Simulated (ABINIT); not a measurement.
**SnS2 (P-3m1): least direct gap against volume**

The cell of SnS2 (P-3m1) is scaled evenly and the response computed anew at each volume, on one mesh. The atoms keep their fractional positions.

Cell: a, b, c = 3.639, 3.639, 5.868 Å (primitive vectors), 3 atoms.

Method: ABINIT 10.8.3, PBE, independent particles, k-mesh 12×12×6, Lorentzian half width 0.04 eV.

Launch of the response step: `optic optic.abi`. The series took 30.9 min in all, its band step included, on 4 threads of AMD EPYC (Zen 3) (shared host).

```
V/V₀  V (Å³, primitive cell)  least direct gap (eV)
0.94                   63.26                      ?
0.97                   65.28                  2.032
1.00                   67.30                  1.953
1.03                   69.31                  1.778
1.06                   71.33                  1.620
```

For small changes the quantity should be close to linear in ln V.

Working, on the rows shown:

| x = ln(V/V₀) | y = least direct gap |
| --- | --- |
| -0.0304592 | 2.032 |
| 0 | 1.953 |
| 0.0295588 | 1.778 |
| 0.0582689 | 1.62 |

Means: x̄ = 0.014342, ȳ = 1.8458. Σ(x − x̄)(y − ȳ) = -0.02083, Σ(x − x̄)² = 0.004374. Slope = -0.02083 / 0.004374 = -4.762; intercept = ȳ − slope · x̄ = 1.9141. The line misses the rows shown by at most 0.039 eV.

Task: Fill in the last column of the withheld row.

Result: At x = -0.061875 the line gives y = 2.2087 eV. The run gave 2.105 eV, so the extrapolation is off by 0.1 eV, 21 % of the range in the table. Beyond its data the fit drifts from the curve.

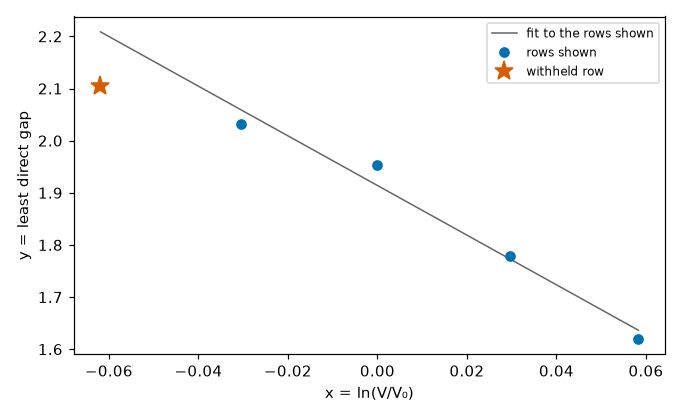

Between the rows on either side of x = 0 the slope is (1.778 − 2.032) / (0.029559 − (-0.030459)) = -4.232. That is a volume deformation potential of -4.2 eV: the least direct gap on this mesh widens by 42 meV for each per cent of compression. The slopes between neighbouring rows jump (-2.3, -2.6, -5.9, -5.5), which marks a change of the band edge or numerical noise, so this slope is rough. The cell comes from an older database entry, whose edges can be off by a per cent or so. PBE gaps are as a rule too small. Spin-orbit coupling is left out.

[Logs are printed without paths, hosts, clocks, repeated set-up lines and the standing remarks that a program may print on its own settings, such as how far it seeks lower states.]
